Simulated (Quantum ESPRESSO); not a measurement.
# AlCl₃: near-edge structure at the Al L₃ edge

AlCl₃ (space group C2/m, No. 12); a = 5.914 Å, b = 10.234 Å, c = 6.148 Å and β = 108.3°. Nearest to the absorbing atom are six Cl at 2.31 Å. The Al L₃ edge was computed with LDA in Quantum ESPRESSO's XSpectra, from dipole transitions into the empty bands. One of the 8 atoms of the repeated cell carries a full core hole. Each line is drawn as a Lorentzian of 0.4 eV half width that widens to 1.75 eV at 25 eV.

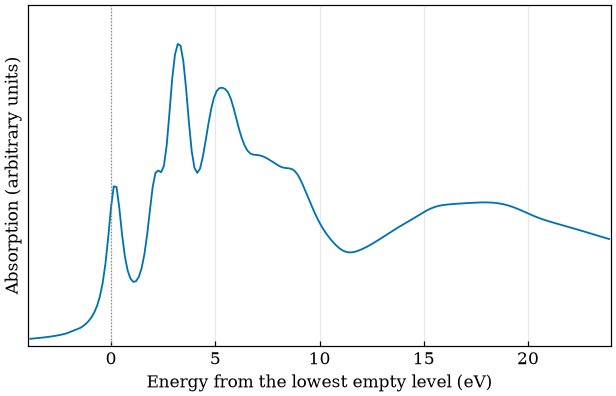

From a 2p level the dipole rule allows empty d and s states of the Al atom. The curve peaks 3.2 eV above the lowest empty level; further maxima stand at 0.2 eV, 5.3 eV and 17.9 eV. Only the L₃ part is shown: the L₂ edge, which overlaps it in a measured spectrum, isn't added. With holes 5.9 Å apart the shape may not be converged with the size of the cell.

What the underlying runs cost (LDA, AlCl3, 8 atoms, cutoff 46 Ry), all on 4 MPI ranks of Intel Xeon Platinum 8375C at 2.90GHz (Ice Lake), shared host:

| program | run | k-mesh | core hole | wall time |
| --- | --- | --- | --- | --- |
| Quantum ESPRESSO's pw.x | SCF | 6×6×5 | – | 49 s |
| Quantum ESPRESSO's pw.x | SCF | 4×4×3 | FCH | 22 s |
| Quantum ESPRESSO's xspectra.x | absorption spectrum | 5×5×4 | FCH | 8.9 min |

Each time is that of one step. Some steps read the files of earlier runs, which need not all be listed here.

[This study's Quantum ESPRESSO runs used version 7.5.]
